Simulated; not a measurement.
**CH8OSi: geometry relaxation (part 1 of 2)**

- system: CH8OSi, SMILES O.C[SiH3]
- method: RKS PBE0-D4/def2-TZVP

Figures and captions count atoms from 1; the log counts them from 0 in places.

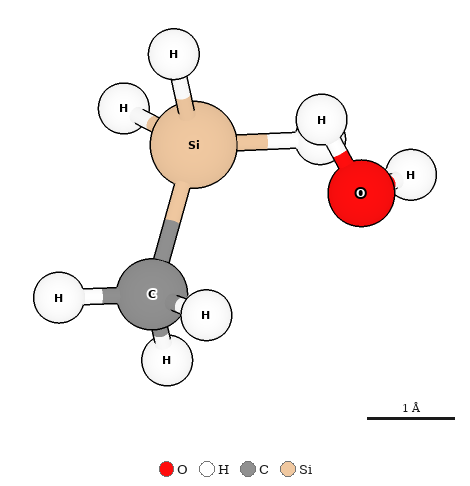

The input geometry (ball-and-stick view, seen at a tilt).

Input file:
```yaml
crystal:
  periodic: [false, false, false]
  atoms:
    - {symbol: O, position_ang: [0.109115, 0.007333, -2.311760]}
    - {symbol: H, position_ang: [1.060650, 0.063785, -2.103701]}
    - {symbol: H, position_ang: [-0.190325, 0.921342, -2.148154]}
    - {symbol: C, position_ang: [-0.704497, -0.945362, 0.760268]}
    - {symbol: Si, position_ang: [0.382306, 0.588446, 0.878011]}
    - {symbol: H, position_ang: [-0.239972, -1.804296, 1.284693]}
    - {symbol: H, position_ang: [-0.825177, -1.194730, -0.312396]}
    - {symbol: H, position_ang: [-1.702303, -0.762550, 1.206940]}
    - {symbol: H, position_ang: [0.607037, 1.006368, 2.309133]}
    - {symbol: H, position_ang: [-0.239604, 1.766491, 0.168371]}
    - {symbol: H, position_ang: [1.742869, 0.353273, 0.268593]}
basis:
  gaussian: {orbitals: def2-TZVP}
hamiltonian: {xc: pbe0, dispersion: d4}
relax: {f_tol: 0.005, max_steps: 200}
```

Run as:
```bash
dft run in.yaml --threads 4 --pin off --events-out ev --progress --plain --max-ram 9574MiB
```

Log:
```
Functional definition: PBE0
  name "PBE0"
  cite "Adamo & Barone, J. Chem. Phys. 110, 6158 (1999) doi:10.1063/1.478522"
  cite "Perdew, Burke & Ernzerhof, Phys. Rev. Lett. 77, 3865 (1996) doi:10.1103/PhysRevLett.77.3865"
  parent pbe
  parameter a = 0.25
  parameter kappa = 0.804
  parameter beta = 0.06672455060314922
  exchange = (1 - a)*pbe_x(kappa = kappa, mu = beta*pi^2/3) + a*exact_x
  correlation = pbe_c(beta = beta)
951 factors; their error is unknown
mean field evaluation 1: about -11078.4993 eV, gradient 6.6e1 eV
mean field evaluation 2: about -11071.3304 eV, gradient 8.7e1 eV
mean field evaluation 4: about -11086.6393 eV, gradient 4.0e0 eV
mean field evaluation 8: about -11086.7068 eV, gradient 4.9e-2 eV
mean field -11086.70683902 eV, -407.4289614940 hartree, gradient 1.1e-5 eV, S^2 0.000000; 0 other end points of the search recorded, 0 dependent functions left out
the calculation of the forces begins
reference -11086.70687060 eV, -407.4289626548 hartree; 18, 18 occupied and 129, 129 virtual orbitals, 951 factors
relax step   1: F+E_penalty+E_count = -11086.83426455 eV  Δ(F+E_penalty+E_count) = +0.000e0 eV  max|allowed force component| = 8.735e-1 eV/Å  Δτ_max = 0.0000 Å  (25 SCF iters, accepted)
these checks for a lower state are left out or cut short: starts, cluster_reference, orbital_swaps, neighbouring_geometries, increment
951 factors; their error is unknown
mean field evaluation 16: about -11086.6252 eV, gradient 5.9e0 eV
mean field -11086.74634642 eV, -407.4304133644 hartree, gradient 2.3e-5 eV, S^2 0.000000; 0 other end points of the search recorded, 0 dependent functions left out
the calculation of the forces begins
reference -11086.74637824 eV, -407.4304145337 hartree; 18, 18 occupied and 129, 129 virtual orbitals, 951 factors
relax step   2: F+E_penalty+E_count = -11086.86946086 eV  Δ(F+E_penalty+E_count) = -3.520e-2 eV  max|allowed force component| = 6.316e-1 eV/Å  Δτ_max = 0.1943 Å  (28 SCF iters, accepted)
these checks for a lower state are left out or cut short: starts, cluster_reference, orbital_swaps, neighbouring_geometries, increment
951 factors; their error is unknown
mean field -11086.63229401 eV, -407.4262220155 hartree, gradient 1.6e-5 eV, S^2 0.000000; 0 other end points of the search recorded, 0 dependent functions left out
the calculation of the forces begins
reference -11086.63232600 eV, -407.4262231912 hartree; 18, 18 occupied and 129, 129 virtual orbitals, 951 factors
relax step   3: F+E_penalty+E_count = -11086.75788979 eV  Δ(F+E_penalty+E_count) = +1.116e-1 eV  max|allowed force component| = 2.600e0 eV/Å  Δτ_max = 0.1834 Å  (34 SCF iters, rejected (line search))
these checks for a lower state are left out or cut short: starts, cluster_reference, orbital_swaps, neighbouring_geometries, increment
951 factors; their error is unknown
mean field evaluation 32: about -11086.7233 eV, gradient 2.7e-2 eV
mean field -11086.75450485 eV, -407.4307131810 hartree, gradient 1.6e-5 eV, S^2 0.000000; 0 other end points of the search recorded, 0 dependent functions left out
the calculation of the forces begins
reference -11086.75453645 eV, -407.4307143425 hartree; 18, 18 occupied and 129, 129 virtual orbitals, 951 factors
relax step   4: F+E_penalty+E_count = -11086.87997461 eV  Δ(F+E_penalty+E_count) = -1.051e-2 eV  max|allowed force component| = 1.702e-1 eV/Å  Δτ_max = 0.0917 Å  (29 SCF iters, accepted)
these checks for a lower state are left out or cut short: starts, cluster_reference, orbital_swaps, neighbouring_geometries, increment
951 factors; their error is unknown
mean field -11086.75348628 eV, -407.4306757495 hartree, gradient 1.5e-5 eV, S^2 0.000000; 0 other end points of the search recorded, 0 dependent functions left out
the calculation of the forces begins
reference -11086.75351795 eV, -407.4306769131 hartree; 18, 18 occupied and 129, 129 virtual orbitals, 951 factors
relax step   5: F+E_penalty+E_count = -11086.87828048 eV  Δ(F+E_penalty+E_count) = +1.694e-3 eV  max|allowed force component| = 2.100e-1 eV/Å  Δτ_max = 0.0541 Å  (28 SCF iters, rejected (line search))
these checks for a lower state are left out or cut short: starts, cluster_reference, orbital_swaps, neighbouring_geometries, increment
951 factors; their error is unknown
mean field -11086.75725626 eV, -407.4308142937 hartree, gradient 1.5e-5 eV, S^2 0.000000; 0 other end points of the search recorded, 0 dependent functions left out
the calculation of the forces begins
reference -11086.75728793 eV, -407.4308154575 hartree; 18, 18 occupied and 129, 129 virtual orbitals, 951 factors
relax step   6: F+E_penalty+E_count = -11086.88223448 eV  Δ(F+E_penalty+E_count) = -2.260e-3 eV  max|allowed force component| = 7.585e-2 eV/Å  Δτ_max = 0.0270 Å  (29 SCF iters, accepted)
these checks for a lower state are left out or cut short: starts, cluster_reference, orbital_swaps, neighbouring_geometries, increment
951 factors; their error is unknown
mean field -11086.75889072 eV, -407.4308743588 hartree, gradient 1.5e-5 eV, S^2 0.000000; 0 other end points of the search recorded, 0 dependent functions left out
the calculation of the forces begins
reference -11086.75892246 eV, -407.4308755253 hartree; 18, 18 occupied and 129, 129 virtual orbitals, 951 factors
relax step   7: F+E_penalty+E_count = -11086.88332407 eV  Δ(F+E_penalty+E_count) = -1.090e-3 eV  max|allowed force component| = 2.098e-2 eV/Å  Δτ_max = 0.0500 Å  (28 SCF iters, accepted)
these checks for a lower state are left out or cut short: starts, cluster_reference, orbital_swaps, neighbouring_geometries, increment
951 factors; their error is unknown
mean field evaluation 64: about -11086.7593 eV, gradient 1.5e-5 eV
mean field -11086.75931802 eV, -407.4308900618 hartree, gradient 1.5e-5 eV, S^2 0.000000; 0 other end points of the search recorded, 0 dependent functions left out
the calculation of the forces begins
reference -11086.75934978 eV, -407.4308912290 hartree; 18, 18 occupied and 129, 129 virtual orbitals, 951 factors
relax step   8: F+E_penalty+E_count = -11086.88344447 eV  Δ(F+E_penalty+E_count) = -1.204e-4 eV  max|allowed force component| = 7.489e-3 eV/Å  Δτ_max = 0.0149 Å  (30 SCF iters, accepted)
these checks for a lower state are left out or cut short: starts, cluster_reference, orbital_swaps, neighbouring_geometries, increment
951 factors; their error is unknown
mean field -11086.75943975 eV, -407.4308945355 hartree, gradient 1.5e-5 eV, S^2 0.000000; 0 other end points of the search recorded, 0 dependent functions left out
the calculation of the forces begins
reference -11086.75947152 eV, -407.4308957030 hartree; 18, 18 occupied and 129, 129 virtual orbitals, 951 factors
relax step   9: F+E_penalty+E_count = -11086.88346185 eV  Δ(F+E_penalty+E_count) = -1.738e-5 eV  max|allowed force component| = 5.598e-3 eV/Å  Δτ_max = 0.0127 Å  (29 SCF iters, accepted)
these checks for a lower state are left out or cut short: starts, cluster_reference, orbital_swaps, neighbouring_geometries, increment
951 factors; their error is unknown
mean field -11086.75848159 eV, -407.4308593235 hartree, gradient 1.5e-5 eV, S^2 0.000000; 0 other end points of the search recorded, 0 dependent functions left out
the calculation of the forces begins
reference -11086.75851336 eV, -407.4308604912 hartree; 18, 18 occupied and 129, 129 virtual orbitals, 951 factors
relax step  10: F+E_penalty+E_count = -11086.88246676 eV  Δ(F+E_penalty+E_count) = +9.951e-4 eV  max|allowed force component| = 1.943e-1 eV/Å  Δτ_max = 0.0059 Å  (30 SCF iters, rejected (line search))
these checks for a lower state are left out or cut short: starts, cluster_reference, orbital_swaps, neighbouring_geometries, increment
951 factors; their error is unknown
mean field -11086.75947722 eV, -407.4308959122 hartree, gradient 1.5e-5 eV, S^2 0.000000; 0 other end points of the search recorded, 0 dependent functions left out
the calculation of the forces begins
reference -11086.75950899 eV, -407.4308970797 hartree; 18, 18 occupied and 129, 129 virtual orbitals, 951 factors
relax step  11: F+E_penalty+E_count = -11086.88346674 eV  Δ(F+E_penalty+E_count) = -4.889e-6 eV  max|allowed force component| = 5.186e-4 eV/Å  Δτ_max = 0.0026 Å  (30 SCF iters, accepted)
951 factors; their error is unknown
mean field evaluation 96: about -11086.7595 eV, gradient 4.7e-2 eV
```

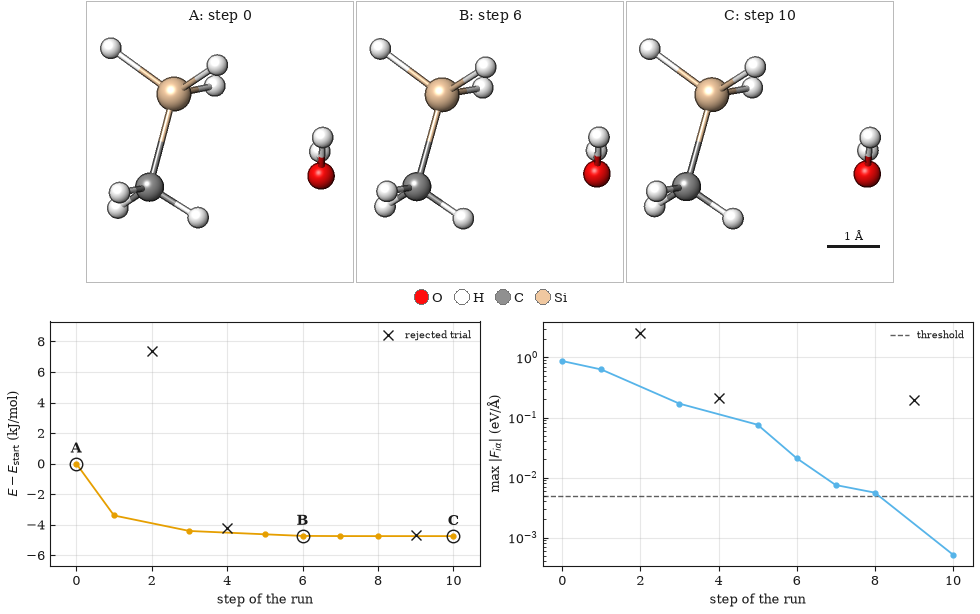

Frames of the relaxation (ball-and-stick view, seen at a tilt) above the curves, on which the letters mark them (the first geometry is step 0 here and step 1 in the log).

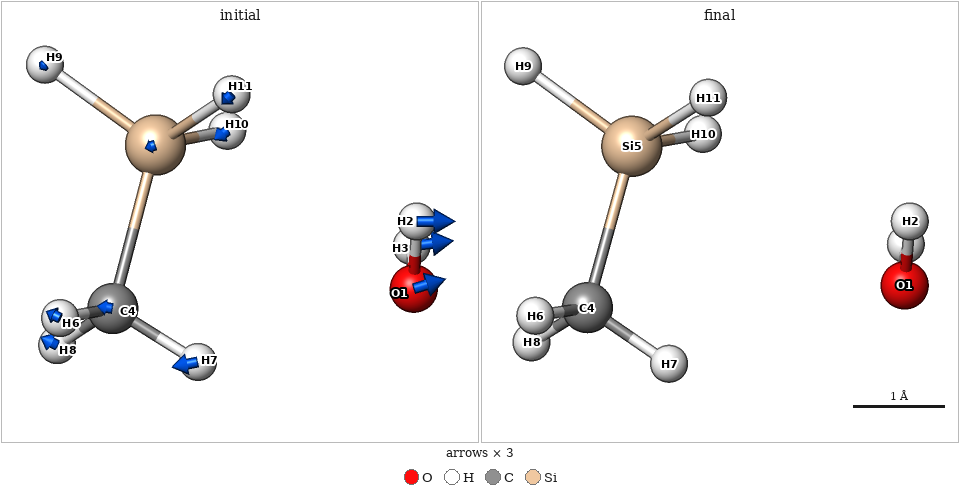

Before (left) and after (right) the relaxation, at one scale (ball-and-stick view, seen at a tilt). The blue arrows give the displacements, magnified 3 times. The atom that moves furthest after the best rigid fit is H3 (0.16 Å). By element the largest moves are H 0.16 Å, O 0.13 Å, C 0.06 Å, Si 0.04 Å. Among the contacts that change: Si5–H10 1.509 → 1.491 Å, C4–Si5 1.883 → 1.865 Å, C4–H6 1.108 → 1.092 Å, O1–H2 0.976 → 0.960 Å. Among the angles that change: H2–O1–H3 102.1° → 104.7°. After 10 geometry steps the energy has fallen by 4.75 kJ/mol. Largest force component: 0.87 eV/Å at the start, 0.00052 eV/Å at the end. The line search rejected the trial steps at points 2, 4, 9 (counted from 0) and went back. (Atoms are counted from 1 in the order of the input.)

```
mean field -11086.75947722 eV, -407.4308959122 hartree, gradient 7.1e-5 eV, S^2 0.000000; 1 other end points of the search recorded, 0 dependent functions left out
the calculation of the forces begins
reference -11086.75950899 eV, -407.4308970797 hartree; 18, 18 occupied and 129, 129 virtual orbitals, 951 factors
Total energy: -11086.88349851 eV, -407.4354536106 hartree
Atom 0 at     0.152690     0.065107    -2.413732 Å, force     0.000095     0.000124    -0.000159 eV/Å
Atom 1 at     1.097029     0.091318    -2.240491 Å, force    -0.000086     0.000033     0.000113 eV/Å
Atom 2 at    -0.143515     0.970408    -2.290520 Å, force     0.000124    -0.000096     0.000033 eV/Å
Atom 3 at    -0.711121    -0.951236     0.819733 Å, force     0.000080     0.000157    -0.000519 eV/Å
Atom 4 at     0.364236     0.569984     0.911691 Å, force     0.000193     0.000266    -0.000458 eV/Å
Atom 5 at    -0.244663    -1.788703     1.343254 Å, force    -0.000013    -0.000025     0.000143 eV/Å
Atom 6 at    -0.860727    -1.229941    -0.225059 Å, force    -0.000040     0.000024     0.000306 eV/Å
Atom 7 at    -1.685717    -0.765981     1.276735 Å, force    -0.000027    -0.000082     0.000259 eV/Å
Atom 8 at     0.595615     0.986830     2.322354 Å, force    -0.000040    -0.000105     0.000017 eV/Å
Atom 9 at    -0.262529     1.722044     0.203353 Å, force    -0.000023    -0.000238     0.000162 eV/Å
Atom 10 at     1.698801     0.330270     0.292679 Å, force    -0.000262    -0.000057     0.000103 eV/Å
Dipole moment:     0.100491     0.144435     0.054951 e Å
```

Time and hardware: the PBE0-D4/def2-TZVP relaxation behind this (11 atoms in its input) took 19 s on 4 threads of Arm Neoverse V1. The host was shared, so the time is rough. The program was a development build.
